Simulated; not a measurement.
Single-point calculation, with input and output: GdSnGe (part 1 of 2)

GdSnGe (Cmcm, 6 atoms in the cell), computed with DFT PBEsol, scalar-relativistic, plane waves, PAW, spin-polarised.

The structure derives from a Materials Project entry. Figures and captions count atoms from 1; the log counts them from 0 in places.

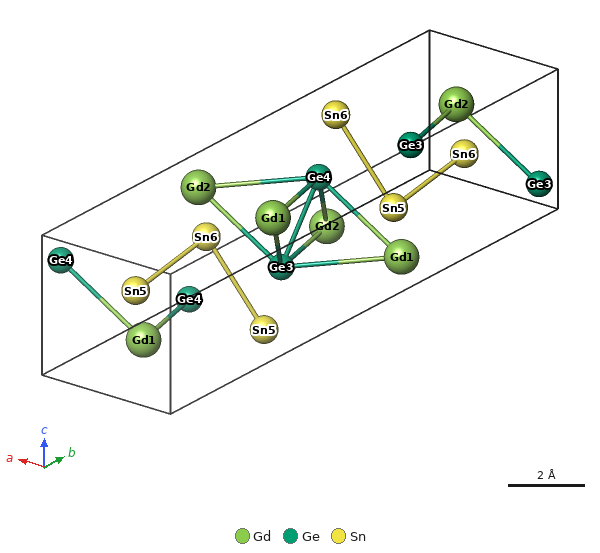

Figure 1. The structure (ball-and-stick view of the cell 2 times as large as that of the calculation, set on its symmetry axes, seen at an oblique angle; atoms are numbered from 1 in the order of the input). An atom can appear more than once, as a periodic image.

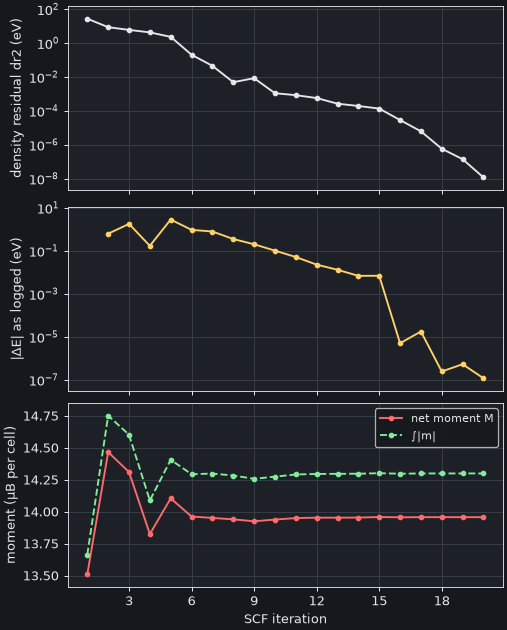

Figure 2. Convergence of the self-consistent field: density residual dr2, size of the energy change and magnetic moment against the SCF iteration. The residual falls almost steadily, with no more than small rises. The net moment goes from 13.5 to 14.0 μB per cell.

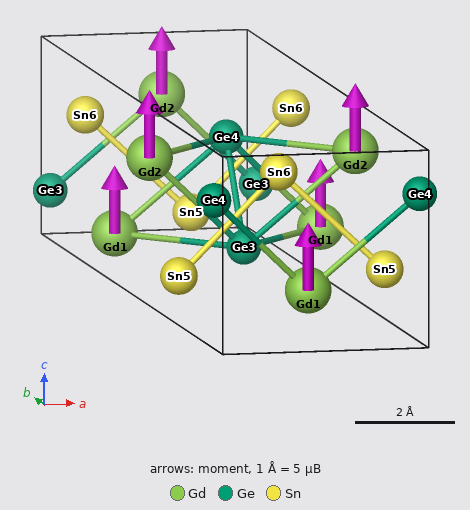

Figure 3. Magnetic moments of the sites as pink arrows (ball-and-stick view of the cell 2 times as large as that of the calculation, set on its symmetry axes, seen slightly off an axis; atoms are numbered from 1 in the order of the input); small moments hardly show. The run is collinear, so the axis drawn is arbitrary. Site moments: Gd1, Gd2 (6.96 μB). They are counted near the atoms and needn't add up to the moment of the cell.

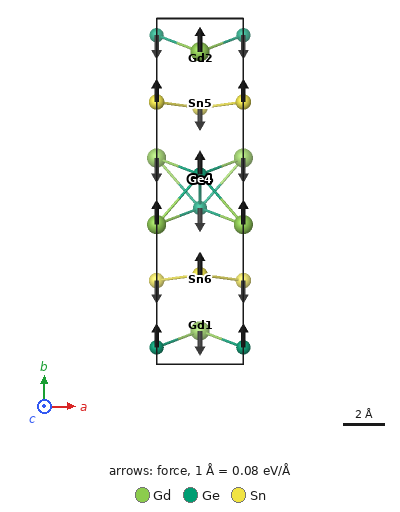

Figure 4. Forces on the atoms as black arrows (ball-and-stick view of the cell 2 times as large as that of the calculation, set on its symmetry axes, along the c axis; atoms are numbered from 1 in the order of the input). The largest act on Gd1, Gd2 (0.10 eV/Å); Ge3, Ge4 (0.10 eV/Å); Sn5, Sn6 (0.09 eV/Å). The geometry is not a stationary point of this energy.

The input that produced these results follows, with the program's output.

## The input
```yaml
crystal:
  lattice:
    - [2.13950247, -8.52479283, 0.0]
    - [2.13950247, 8.52479283, 0.0]
    - [0.0, 0.0, 4.05466859]
  atoms:
    - { symbol: Gd, position: [0.40373916, 0.59626084, 0.25], spin: 7.0 }
    - { symbol: Gd, position: [0.59626084, 0.40373916, 0.75], spin: 7.0 }
    - { symbol: Ge, position: [0.04849225, 0.95150775, 0.25] }
    - { symbol: Ge, position: [0.95150775, 0.04849225, 0.75] }
    - { symbol: Sn, position: [0.75831508, 0.24168492, 0.25] }
    - { symbol: Sn, position: [0.24168492, 0.75831508, 0.75] }
basis:
  ecutwfc: 420
kpoints:
  mp_grid: { grid: [4, 4, 4] }
hamiltonian:
  xc: pbesol
scf:
  occupations: { method: gaussian, width: 0.1 }
  lower_state_search: "off"
output:
  forces: true
  stress: true
  eigenvalues: true
  populations: true
  hubbard: { sites: [{ species: Gd, l: f }] }
magnetization:
  spin_polarized: true
```

Launched with:
```bash
dft run input.yaml --threads 8 --pin off --max-ram 14336MiB --backend cpu --events-out ev --progress --plain --runs-dir out
```

## What the program printed
```
basis.fft_grid_basis auto: the FFT boxes are laid along the combinations [[1, 1, 0], [0, 1, 0], [0, 0, 1]] of the cell's own vectors, 4.279, 8.789 and 4.055 Å long. The dense box has 30×60×30 points. Along the cell's own vectors, as sized, it would have 60×60×30, 2.00 times as many. Of the 8 symmetry operations that the crystal satisfies within crystal.symmetry.tolerance (time reversal apart; of a slab, those that keep its plane) the dense box along the cell's own vectors carries 8, and the one as laid loses 4 of those. basis.fft_grid_basis: typed keeps the cell's own vectors: state it where this run's energies or levels are differenced outside the engine with another run's, or held beside a run that keeps those vectors.
Gd: projections on atomic orbitals take those of the free atom [Kr 4d10] 4f7 5s2 5p6 5d1 6s2, of charge +0.00 (hamiltonian.pseudopotentials.projection_atoms); the dataset's partial waves leave at most 2.5e-4 of an orbital's norm unspanned inside its sphere
Engine: dft, aarch64-unknown-linux-gnu
Pseudopotentials: kind: paw
Pseudopotential: Gd, paw, valence charge 18, recommended cutoff 420 eV (normal), Gd.paw
Pseudopotential: Ge, paw, valence charge 14, recommended cutoff 420 eV (normal), Ge.paw
Pseudopotential: Sn, paw, valence charge 14, recommended cutoff 420 eV (normal), Sn.paw
Functional definition: PBEsol
  exchange = pbesol_x
  correlation = pbesol_c
Crystal: 6 atoms, lattice volume = 147.905 Å³
Basis set: ecut = 420 eV, 2887 PW (Γ), FFT grids on a1+a2, a2, a3, exchange–correlation on 60×120×60 points (8 copies of the dense FFT grid, shifted against one another)
Bands: 64, of which v1, the nominal top of the filled ones, is band 46 counted from 1 (45 counted from 0)
Symmetry: 8 space group operations
Space group: Cmcm (ITA 63), of the structure as read, at distance tolerance 5.3e-5 Å
Magnetic group: BNS 63.457 (UNI 555), of the structure as read, at distance tolerance 5.3e-5 Å
k-points: 21 of 64
Non-local potential: Gd, projectors of the file, l = 0: 3, l = 1: 2, l = 2: 2, l = 3: 3
Non-local potential: Ge, projectors of the file, l = 0: 2, l = 1: 2, l = 2: 3, l = 3: 1
Non-local potential: Sn, projectors of the file, l = 0: 2, l = 1: 2, l = 2: 2, l = 3: 2
PAW form: soft (Blöchl's): semilocal exchange-correlation on the pseudo side does not see the compensation charge
PAW frozen core: Gd, regenerated for the run's functional, and the local potential with it (the file was generated under x = pbe(κ = 0.804, μ = 0.2195149727645171), c = pbe(β = 0.06672455060314922))
PAW frozen core: Ge, regenerated for the run's functional, and the local potential with it (the file was generated under x = pbe(κ = 0.804, μ = 0.2195149727645171), c = pbe(β = 0.06672455060314922))
PAW frozen core: Sn, regenerated for the run's functional, and the local potential with it (the file was generated under x = pbe(κ = 0.804, μ = 0.2195149727645171), c = pbe(β = 0.06672455060314922))
PAW one-centre angular grid: Gd, 590 points (default); XC on 64 Gauss nodes
PAW one-centre angular grid: Ge, 590 points (default); XC on 64 Gauss nodes
PAW one-centre angular grid: Sn, 590 points (default); XC on 64 Gauss nodes
Initial density: superposition of atomic densities (chi_scale 0.1, normalization cell, long waves kept (reshape's long-wave potential 0.10 eV rms))
Starting moments: Σ|m| = 14 μB on 2 of 6 sites
Initial wavefunctions: pseudopotential atomic-orbital guess
Functional: x = pbesol(κ = 0.804, μ = 0.12345679012345678), c = pbesol(β = 0.046)
```

The PBEsol single point behind this (6 atoms in its input) took 8.1 s of wall time on 8 threads of Arm Neoverse V1, with a peak memory of 0.93 GiB. The host was shared with other jobs. The program was a development build.
